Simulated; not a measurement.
# H_i (8-fold void) in SiO2 (P3_221), charge +1

How does the lattice of SiO2 (P3_221) respond to H_i (8-fold void) at charge +1, and which states lie at the filling edge? The model is a cell of 72 host atoms with 1 H put in.

Main program and level: unnamed code; plane-wave PAW DFT, PBEsol, HSE06 and PBE0; relaxation and single points of a defect supercell at fixed charge in a uniform background.

### Step 1. The starting structure

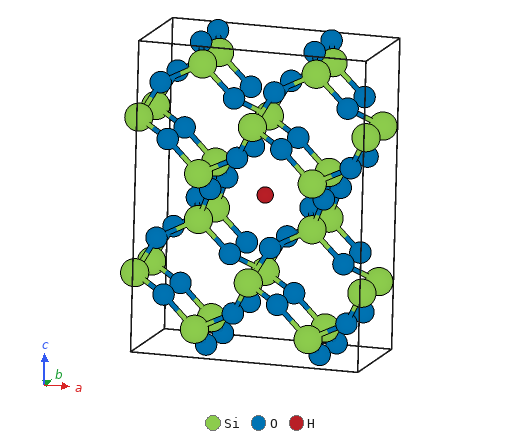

Start, viewed slightly off an axis; silicon green, oxygen blue, hydrogen red. Some periodic images of atoms are drawn too.

The cell holds 73 atoms: 24 Si, 48 O and 1 H. Cell: a = 9.896 Å, b = 9.896 Å, c = 10.882 Å, α = 90.0°, β = 90.0°, γ = 120.0°. It derives from SiO2 (space group P3_221). Nearest the centre at fractional (1.000, 0.174, 0.417): H73 at 0.00 Å, O53 at 2.28 Å, O4 at 2.28 Å, O59 at 2.28 Å, O7 at 2.28 Å, O15 at 2.39 Å, O45 at 2.39 Å, Si11 at 2.48 Å. The cell carries charge +1.

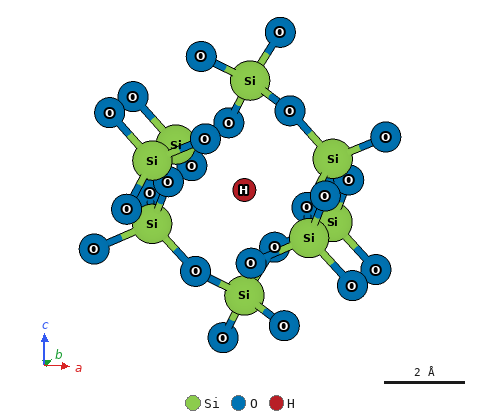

The atoms within 5 Å of the centre.

As a file:

```xyz
73
Lattice="9.8965 0.0000 0.0000 -4.9482 8.5706 0.0000 0.0000 0.0000 10.8825" Properties=species:S:1:pos:R:3 pbc="T T T"
Si   -1.1635    2.0152    1.8137
Si    1.3106    2.2701    0.0000
Si    2.3270    0.0000    3.6275
O    -1.0939    3.1405    2.9817
O     0.7926    3.6624    4.7954
O     0.3013    1.7677    1.1679
O     1.3802    1.1448    4.2733
O     2.7754    2.5176    0.6458
O     3.2668    0.6229    2.4595
Si   -1.1635    2.0152    7.2550
Si    1.3106    2.2701    5.4412
Si    2.3270    0.0000    9.0687
O    -1.0939    3.1405    8.4229
O     0.7926    3.6624   10.2367
O     0.3013    1.7677    6.6092
O     1.3802    1.1448    9.7145
O     2.7754    2.5176    6.0870
O     3.2668    0.6229    7.9008
Si   -3.6376    6.3005    1.8137
Si   -1.1635    6.5554    0.0000
Si   -0.1471    4.2853    3.6275
O    -3.5680    7.4258    2.9817
O    -1.6815    7.9477    4.7954
O    -2.1728    6.0530    1.1679
O    -1.0939    5.4301    4.2733
O     0.3013    6.8029    0.6458
O     0.7926    4.9082    2.4595
Si   -3.6376    6.3005    7.2550
Si   -1.1635    6.5554    5.4412
Si   -0.1471    4.2853    9.0687
O    -3.5680    7.4258    8.4229
O    -1.6815    7.9477   10.2367
O    -2.1728    6.0530    6.6092
O    -1.0939    5.4301    9.7145
O     0.3013    6.8029    6.0870
O     0.7926    4.9082    7.9008
Si    3.7848    2.0152    1.8137
Si    6.2589    2.2701    0.0000
Si    7.2752    0.0000    3.6275
O     3.8543    3.1405    2.9817
O     5.7409    3.6624    4.7954
O     5.2495    1.7677    1.1679
O     6.3284    1.1448    4.2733
O     7.7236    2.5176    0.6458
O     8.2150    0.6229    2.4595
Si    3.7848    2.0152    7.2550
Si    6.2589    2.2701    5.4412
Si    7.2752    0.0000    9.0687
O     3.8543    3.1405    8.4229
O     5.7409    3.6624   10.2367
O     5.2495    1.7677    6.6092
O     6.3284    1.1448    9.7145
O     7.7236    2.5176    6.0870
O     8.2150    0.6229    7.9008
Si    1.3106    6.3005    1.8137
Si    3.7848    6.5554    0.0000
Si    4.8011    4.2853    3.6275
O     1.3802    7.4258    2.9817
O     3.2668    7.9477    4.7954
O     2.7754    6.0530    1.1679
O     3.8543    5.4301    4.2733
O     5.2495    6.8029    0.6458
O     5.7409    4.9082    2.4595
Si    1.3106    6.3005    7.2550
Si    3.7848    6.5554    5.4412
Si    4.8011    4.2853    9.0687
O     1.3802    7.4258    8.4229
O     3.2668    7.9477   10.2367
O     2.7754    6.0530    6.6092
O     3.8543    5.4301    9.7145
O     5.2495    6.8029    6.0870
O     5.7409    4.9082    7.9008
H     9.0367    1.4892    4.5344
```

Known beforehand: the electronic dielectric constant, (2.49, 2.49, 2.52), and the static one, (4.63, 4.63, 4.85), from a response run on this crystal (DFPT, PBEsol) at that run's own cell.

The cell's shortest repeat is 9.9 Å.

### Step 2. Relaxation, PBEsol

Random displacements of about 0.05 Å break the site symmetry at the start, so that the relaxation can reach a distorted minimum if there is one. Forces are taken at one point at (¼, ¼, ¼). The cell holds 1 electron fewer than the neutral one, with a uniform background that keeps it neutral on the whole.

The input, qp1.relax/input.yaml:

```yaml
crystal:
  lattice:
    - [4.94823701, 0.0, 0.0]
    - [-2.4741185, 4.28529895, 0.0]
    - [0.0, 0.0, 5.44124108]
  atoms:
    - { symbol: Si, position: [0.0, 0.470263, 0.333333] }
    - { symbol: Si, position: [0.529737, 0.529737, 0.0] }
    - { symbol: Si, position: [0.470263, 0.0, 0.666667] }
    - { symbol: O, position: [0.145358, 0.732865, 0.547981] }
    - { symbol: O, position: [0.587508, 0.854642, 0.881314] }
    - { symbol: O, position: [0.267135, 0.412492, 0.214648] }
    - { symbol: O, position: [0.412492, 0.267135, 0.785352] }
    - { symbol: O, position: [0.854642, 0.587508, 0.118686] }
    - { symbol: O, position: [0.732865, 0.145358, 0.452019] }
  supercell: [2, 2, 2]
  defects:
    - { interstitial: { symbol: H, position: [1.0, 0.173757, 0.416667] } }
total_charge: 1
basis:
  ecutwfc: 420
  xc_grid: 2
hamiltonian:
  xc: pbesol
  pseudopotentials: { kind: paw, paw: { folder: soft_1 }, xc_functional: pbe }
kpoints:
  mp_grid: { grid: [1, 1, 1], shift: [0.25, 0.25, 0.25] }
scf:
  occupations: { method: fixed }
  max_iter: 60
output:
  forces: true
  charged_corrections:
    epsilon: [2.49, 2.49, 2.52]
    static_epsilon: [4.63, 4.63, 4.85]
    defect_position: [1.0, 0.17373, 0.416667]
relax:
  f_tol: 0.02
  max_steps: 60
  random_displacement: { amplitude: 0.05, seed: 1088 }
checkpoint:
  write: "../qp1.relax.run"
  compress: false
  write_wavefunctions: true
  write_every: 100000
```

The run is started by

```bash
$ dft run input.yaml --threads 8 --pin off --max-ram 18841MiB --backend cpu --events-out ev --progress --plain --runs-dir out
```

Numbers of over 12 decimals in the logs are rounded to 6 here.

What it wrote:

```text
[... repeated set-up lines and file paths are left out, and long positions are rounded to six places ...]
Engine: dft, aarch64-unknown-linux-gnu
Pseudopotentials: kind: paw
Pseudopotential: Si, paw, valence charge 4, recommended cutoff 420 eV (normal), soft_1/Si.paw
Pseudopotential: O, paw, valence charge 6, recommended cutoff 420 eV (normal), soft_1/O.paw
Pseudopotential: H, paw, valence charge 1, recommended cutoff 420 eV (normal), soft_1/H.paw
Functional definition: PBEsol
  exchange = pbesol_x
  correlation = pbesol_c
Crystal: 73 atoms, lattice volume = 923.038 Å³
Basis set: ecut = 420 eV, 18049 PW (Γ), exchange–correlation on 144×144×150 points (8 copies of the dense FFT grid, shifted against one another)
Bands: 265, of which v1, the nominal top of the filled ones, is band 192 counted from 1 (191 counted from 0)
Symmetry: 1 space group operations
k-points: 1
Non-local potential: Si, projectors of the file, l = 0: 2, l = 1: 2, l = 2: 1
Non-local potential: O, projectors of the file, l = 0: 2, l = 1: 2, l = 2: 1
Non-local potential: H, projectors of the file, l = 0: 2, l = 1: 1
PAW form: soft (Blöchl's): semilocal exchange-correlation on the pseudo side does not see the compensation charge
PAW frozen core: Si, regenerated for the run's functional, and the local potential with it (the file was generated under x = pbe(κ = 0.804, μ = 0.219515), c = pbe(β = 0.066725))
PAW frozen core: O, regenerated for the run's functional, and the local potential with it (the file was generated under x = pbe(κ = 0.804, μ = 0.219515), c = pbe(β = 0.066725))
PAW one-centre angular grid: Si, 110 points (default); XC on 64 Gauss nodes
PAW one-centre angular grid: O, 110 points (default); XC on 64 Gauss nodes
PAW one-centre angular grid: H, 110 points (default); XC on 64 Gauss nodes
Initial density: superposition of atomic densities (chi_scale 0.1, normalization cell), built separately for each of the 2 bonded fragments (scf.initial_density.interfragment_charge_transfer: auto; true builds it for the cell as a whole; [...]
Initial wavefunctions: pseudopotential atomic-orbital guess
Functional: x = pbesol(κ = 0.804, μ = 0.123457), c = pbesol(β = 0.046)
SCF iter   1: F=—  HF=-41973.001844 eV  |F-HF|=—  |Δ(HF+E_count)|=         —  Δρ=1.29e-1  dr2=1.43e2  ethr=3.10e-3  ⟨swp⟩=5.0  Hψ=867  notcnv=0  defer=69
preconditioner: auto → Resta (q_TF=auto, 2.357 Å⁻¹)  ε∞=2.8  [insulator: Δε(μ)=4.689 eV  Ē_g=17.909 eV  n_scr=212 (ndim 8)  ℏωp=24.0 eV  f_vac=0.005  ε∞_Penn≈2.8]
SCF iter   2: F=—  HF=-41933.306040 eV  |F-HF|=—  |Δ(HF+E_count)|=    3.97e1  Δρ=4.44e-2  dr2=7.86e0  ethr=3.10e-3  ⟨swp⟩=4.0  Hψ=619  notcnv=0  defer=69
SCF iter   3: F=—  HF=-41932.266125 eV  |F-HF|=—  |Δ(HF+E_count)|=    1.04e0  Δρ=2.15e-2  dr2=2.36e0  ethr=2.05e-3  ⟨swp⟩=2.0  Hψ=275  notcnv=0  defer=71
SCF iter   4: F=—  HF=-41932.189627 eV  |F-HF|=—  |Δ(HF+E_count)|=   7.65e-2  Δρ=3.52e-3  dr2=1.04e-1  ethr=6.14e-4  ⟨swp⟩=3.0  Hψ=391  notcnv=0  defer=71
SCF iter   5: F=—  HF=-41932.215154 eV  |F-HF|=—  |Δ(HF+E_count)|=   2.55e-2  Δρ=2.80e-3  dr2=6.43e-2  ethr=2.71e-5  ⟨swp⟩=3.0  Hψ=393  notcnv=0  defer=71
SCF iter   6: F=—  HF=-41932.214044 eV  |F-HF|=—  |Δ(HF+E_count)|=   1.11e-3  Δρ=9.88e-4  dr2=7.94e-3  ethr=1.68e-5  ⟨swp⟩=2.0  Hψ=371  notcnv=0  defer=71
SCF iter   7: F=—  HF=-41932.215829 eV  |F-HF|=—  |Δ(HF+E_count)|=   1.79e-3  Δρ=5.17e-4  dr2=2.22e-3  ethr=2.07e-6  ⟨swp⟩=2.0  Hψ=409  notcnv=0  defer=71
SCF iter   8: F=—  HF=-41932.216335 eV  |F-HF|=—  |Δ(HF+E_count)|=   5.06e-4  Δρ=8.37e-5  dr2=6.38e-5  ethr=5.78e-7  ⟨swp⟩=2.0  Hψ=391  notcnv=0  defer=71
SCF iter   9: F=—  HF=-41932.216445 eV  |F-HF|=—  |Δ(HF+E_count)|=   1.10e-4  Δρ=6.50e-5  dr2=3.65e-5  ethr=2.60e-9  ⟨swp⟩=5.0  Hψ=982  notcnv=0
SCF iter  10: F=-41932.216447 eV  HF=-41932.216446 eV  |F-HF|=8.40e-7  |Δ(HF+E_count)|=   9.88e-7  Δρ=1.68e-5  dr2=2.22e-6  ethr=2.60e-9  ⟨swp⟩=3.0  Hψ=972  notcnv=0
SCF 1 converged in 10 iterations: F = -41932.216447 eV  dr2 = 2.22e-6
  greatest PAW one-centre occupation: 0.864 electrons in one spin orbital (limit 2), on the O atom at site 69 (counted from 0), in its partial waves of l = 0
relax step   1: F+E_penalty+E_count = -41932.21644660 eV  Δ(F+E_penalty+E_count) = +0.000e0 eV  max|allowed force component| = 5.534e0 eV/Å  Δτ_max = 0.0000 Å  (10 SCF iters, dr2 threshold 1.00e-5 eV, accepted)
[... the SCF cycles and remarks between the steps are left out from here to the last step ...]
relax step   2: F+E_penalty+E_count = -41934.22792224 eV  Δ(F+E_penalty+E_count) = -2.011e0 eV  max|allowed force component| = 3.601e0 eV/Å  Δτ_max = 0.1643 Å  (6 SCF iters, dr2 threshold 1.00e-4 eV, accepted)
relax step   3: F+E_penalty+E_count = -41935.74619036 eV  Δ(F+E_penalty+E_count) = -1.518e0 eV  max|allowed force component| = 9.787e-1 eV/Å  Δτ_max = 0.1952 Å  (7 SCF iters, dr2 threshold 1.00e-4 eV, accepted)
relax step   4: F+E_penalty+E_count = -41936.17386797 eV  Δ(F+E_penalty+E_count) = -4.277e-1 eV  max|allowed force component| = 1.526e0 eV/Å  Δτ_max = 0.1938 Å  (6 SCF iters, dr2 threshold 7.07e-5 eV, accepted)
relax step   5: F+E_penalty+E_count = -41936.68849538 eV  Δ(F+E_penalty+E_count) = -5.146e-1 eV  max|allowed force component| = 2.083e0 eV/Å  Δτ_max = 0.1953 Å  (6 SCF iters, dr2 threshold 1.00e-4 eV, accepted)
relax step   6: F+E_penalty+E_count = -41937.34257769 eV  Δ(F+E_penalty+E_count) = -6.541e-1 eV  max|allowed force component| = 2.595e0 eV/Å  Δτ_max = 0.1950 Å  (6 SCF iters, dr2 threshold 1.00e-4 eV, accepted)
relax step   7: F+E_penalty+E_count = -41938.08965179 eV  Δ(F+E_penalty+E_count) = -7.471e-1 eV  max|allowed force component| = 2.659e0 eV/Å  Δτ_max = 0.1948 Å  (5 SCF iters, dr2 threshold 1.00e-4 eV, accepted)
relax step   8: F+E_penalty+E_count = -41938.68529918 eV  Δ(F+E_penalty+E_count) = -5.956e-1 eV  max|allowed force component| = 1.992e0 eV/Å  Δτ_max = 0.1946 Å  (6 SCF iters, dr2 threshold 1.00e-4 eV, accepted)
relax step   9: F+E_penalty+E_count = -41938.65684056 eV  Δ(F+E_penalty+E_count) = +2.846e-2 eV  max|allowed force component| = 5.490e0 eV/Å  Δτ_max = 0.1984 Å  (6 SCF iters, dr2 threshold 1.00e-4 eV, rejected (line search))
relax step  10: F+E_penalty+E_count = -41938.93583068 eV  Δ(F+E_penalty+E_count) = -2.505e-1 eV  max|allowed force component| = 1.611e0 eV/Å  Δτ_max = 0.0992 Å  (8 SCF iters, accepted)
relax step  11: F+E_penalty+E_count = -41939.09584820 eV  Δ(F+E_penalty+E_count) = -1.600e-1 eV  max|allowed force component| = 1.367e-1 eV/Å  Δτ_max = 0.0965 Å  (5 SCF iters, dr2 threshold 1.00e-4 eV, accepted)
relax step  12: F+E_penalty+E_count = -41939.14341834 eV  Δ(F+E_penalty+E_count) = -4.757e-2 eV  max|allowed force component| = 1.523e-1 eV/Å  Δτ_max = 0.1500 Å  (7 SCF iters, dr2 threshold 1.17e-6 eV, accepted)
relax step  13: F+E_penalty+E_count = -41939.17066245 eV  Δ(F+E_penalty+E_count) = -2.724e-2 eV  max|allowed force component| = 2.526e-1 eV/Å  Δτ_max = 0.1955 Å  (7 SCF iters, dr2 threshold 1.45e-6 eV, accepted)
relax step  14: F+E_penalty+E_count = -41939.18364193 eV  Δ(F+E_penalty+E_count) = -1.298e-2 eV  max|allowed force component| = 2.962e-1 eV/Å  Δτ_max = 0.0904 Å  (5 SCF iters, dr2 threshold 6.38e-5 eV, accepted)
relax step  15: F+E_penalty+E_count = -41939.20262856 eV  Δ(F+E_penalty+E_count) = -1.899e-2 eV  max|allowed force component| = 1.204e-1 eV/Å  Δτ_max = 0.0844 Å  (4 SCF iters, dr2 threshold 8.77e-5 eV, accepted)
relax step  16: F+E_penalty+E_count = -41939.20743039 eV  Δ(F+E_penalty+E_count) = -4.802e-3 eV  max|allowed force component| = 1.359e-1 eV/Å  Δτ_max = 0.0404 Å  (7 SCF iters, dr2 threshold 2.39e-6 eV, accepted)
relax step  17: F+E_penalty+E_count = -41939.20857287 eV  Δ(F+E_penalty+E_count) = -1.142e-3 eV  max|allowed force component| = 9.581e-2 eV/Å  Δτ_max = 0.0187 Å  (5 SCF iters, dr2 threshold 3.05e-6 eV, accepted)
relax step  18: F+E_penalty+E_count = -41939.20873245 eV  Δ(F+E_penalty+E_count) = -1.596e-4 eV  max|allowed force component| = 5.129e-2 eV/Å  Δτ_max = 0.0187 Å  (5 SCF iters, dr2 threshold 4.56e-6 eV, accepted)
relax step  19: F+E_penalty+E_count = -41939.20941323 eV  Δ(F+E_penalty+E_count) = -6.808e-4 eV  max|allowed force component| = 1.379e-2 eV/Å  Δτ_max = 0.0112 Å  (5 SCF iters, dr2 threshold 7.54e-7 eV, accepted)
iter 1 solved again at ethr=1.50e-10 eV; its pass at ethr=3.10e-3 eV (dr2=5.77e-7 eV) is discarded
SCF iter   1: F=—  HF=-41939.209356 eV  |F-HF|=—  |Δ(HF+E_count)|=         —  Δρ=8.97e-6  dr2=5.77e-7  ethr=1.50e-10  ⟨swp⟩=1.0  Hψ=603  notcnv=0  defer=69
SCF iter   2: F=—  HF=-41939.209413 eV  |F-HF|=—  |Δ(HF+E_count)|=   5.70e-5  Δρ=3.76e-6  dr2=1.42e-7  ethr=1.50e-10  ⟨swp⟩=2.0  Hψ=388  notcnv=0  defer=69
SCF iter   3: F=-41939.209413 eV  HF=-41939.209413 eV  |F-HF|=3.64e-8  |Δ(HF+E_count)|=   8.83e-8  Δρ=1.90e-6  dr2=4.28e-8  ethr=2.60e-11  ⟨swp⟩=4.0  Hψ=740  notcnv=0
SCF 20 converged in 3 iterations: F = -41939.209413 eV  dr2 = 4.28e-8
relax step  20: F+E_penalty+E_count = -41939.20941341 eV  Δ(F+E_penalty+E_count) = -1.751e-7 eV  max|allowed force component| = 1.370e-2 eV/Å  Δτ_max = 0.0000 Å  (3 SCF iters, accepted)
NSCF: frozen V_eff on 1 k-points
the band table was solved once a step of the walk had ended and its energy, with any forces and stress, was formed, with the checks that follow a solve (1441 applications of the Hamiltonian). They found nothing against the state; [...]
SCF converged after 3 iterations
Free energy (F): -41939.209413 eV
Harris-Foulkes:  -41939.209413 eV  (|F-HF|=3.64e-8)
Internal energy: -41939.209413 eV  (E = F + TS)
E sigma→0 (E₀):  -41939.209413 eV
Fermi energy:    2.293498 eV
--- Per-component energies (eV) ---
  E_band       = -1740.581675
  E_kinetic    = 9291.468201
  E_local      = -23545.017166  (includes V_loc(G=0)·N_el)
  E_nonlocal   = 3058.297908
  E_hartree    = 8586.252829
  E_xc         = -4758.646994
  E_vxc        = -5531.983749  (∫ρ·V_xc dr)
  E_paw        = -19534.826636  (= ΣΔE_a)
  E_vpaw       = -2185.892486  (= ΣTr[D̂ρ^β])
  E_aug_tail   = 0.039230  (compensation charges beyond the density's cutoff)
  E_ewald      = -15039.228063
  E_core_change = 2.451277  (= ΣΔE_core)
  E_smearing   = -0.000000  (= −TS)
  E_closure    = -0.000000  (closes the sum)
  E_deformation_potential = 11.701087  (in the stress; not in F)
  Σ components = -41939.209413   (vs F -41939.209413, Δ=0.00e0)
--- Forces (eV/Å), atoms counted from 1 ---
  atom   1  Si     0.00122277    -0.00128074     0.00009068
  atom   2  Si     0.00026028     0.00133608    -0.00025795
  [... 1 atom left out ...]
  atom   4  O      0.00002648     0.00314164     0.00083357
  atom   5  O     -0.00185969     0.00190835     0.00084236
  [... 1 atom left out ...]
  atom   7  O      0.00188087     0.00455697     0.00147131
  [... 3 atoms left out ...]
  atom  11  Si    -0.00140166    -0.00125678     0.00142680
  [... 3 atoms left out ...]
  atom  15  O      0.00276779     0.00131615    -0.00029526
  [... 23 atoms left out ...]
  atom  39  Si    -0.00389733     0.00208406    -0.00279732
  [... 5 atoms left out ...]
  atom  45  O      0.00379202    -0.00027731     0.00412721
  [... 7 atoms left out ...]
  atom  53  O     -0.00016298    -0.00156781     0.00093887
  [... 5 atoms left out ...]
  atom  59  O     -0.01303146    -0.01125659     0.00403301
  [... 13 atoms left out ...]
  atom  73  H      0.01369824    -0.00504404    -0.01005748
  max |Σ_I F_I| component: 5.17e-5 eV/Å
--- Charged-cell corrections in eV (Makov–Payne, q = +1.000 e, ε = [4.630, 4.630, 4.850]) ---
  F (periodic)     = -41939.209413  (uncorrected; the corrections below are reported, never added to it)
  E_corr1          = +0.446651  (monopole, q²α_M/2ε̄L, of the cell on which ε is isotropic)
  F Makov-Payne    = -41938.762762  (F + E_corr1; no measured alignment; for a localised charge, not one spread in a band: unchecked)
  no potential alignment in this run, which stands beside a crystal: run the host's input off dft write-host-input, and read the two finished runs by dft place-levels (neither reads a slab, a wire or a sheet, whose cell leaves a vacuum)
--- Band table (eV) ---
  k-point 0: bands = ["-17.9969", "-16.7825", "-16.7026", "-16.6166", [... 257 left out ...] "13.9502", "14.0057", "14.0495", "14.1080"]
--- Relaxed structure (20 steps of the walk, 19 accepted, 0 SCFs on fresh bases) ---
  F+E_penalty+E_count = -41939.20941341 eV   max|allowed force component| = 1.370e-2 eV/Å
  atoms:
    - { symbol: Si, position: [4.429092537032442e-5, 0.248837, 0.157413] }
    - { symbol: Si, position: [0.267723, 0.272283, -0.006747] }
    [... 1 atom left out ...]
    - { symbol: O, position: [0.069272, 0.371682, 0.270310] }
    - { symbol: O, position: [0.285511, 0.412053, 0.433751] }
    [... 1 atom left out ...]
    - { symbol: O, position: [0.157083, 0.103386, 0.403998] }
    [... 3 atoms left out ...]
    - { symbol: Si, position: [0.249700, 0.252943, 0.501572] }
    [... 3 atoms left out ...]
    - { symbol: O, position: [0.131545, 0.210816, 0.616008] }
    [... 23 atoms left out ...]
    - { symbol: Si, position: [0.746995, 0.006060, 0.325751] }
    [... 5 atoms left out ...]
    - { symbol: O, position: [0.868665, 0.081419, 0.215291] }
    [... 7 atoms left out ...]
    - { symbol: O, position: [0.931306, 0.302069, 0.562373] }
    [... 5 atoms left out ...]
    - { symbol: O, position: [0.844949, 0.943844, 0.424905] }
    [... 13 atoms left out ...]
    - { symbol: H, position: [-0.034032, 0.007077, 0.417094] }
```

Wall time 1.8 min (8 threads of Arm Neoverse V2, shared host); peak memory 1.6 GiB; 13 min of CPU time.

[end of part 1 of 3]

[Logs are printed without paths, hosts, clocks, repeated set-up lines and the standing remarks that a program may print on its own settings, such as how far it seeks lower states.]

[Hosts, paths, dates, database ids (printed as entryN), source tags and the programs' standing remarks are cut or masked in the printed files.]

[A defect's name tells the site on which it was built; relaxed atoms can leave that site.]

[For some hosts the program warned that the k-mesh of the response run may be too coarse for force constants and the static dielectric constant; such warnings are not shown here.]
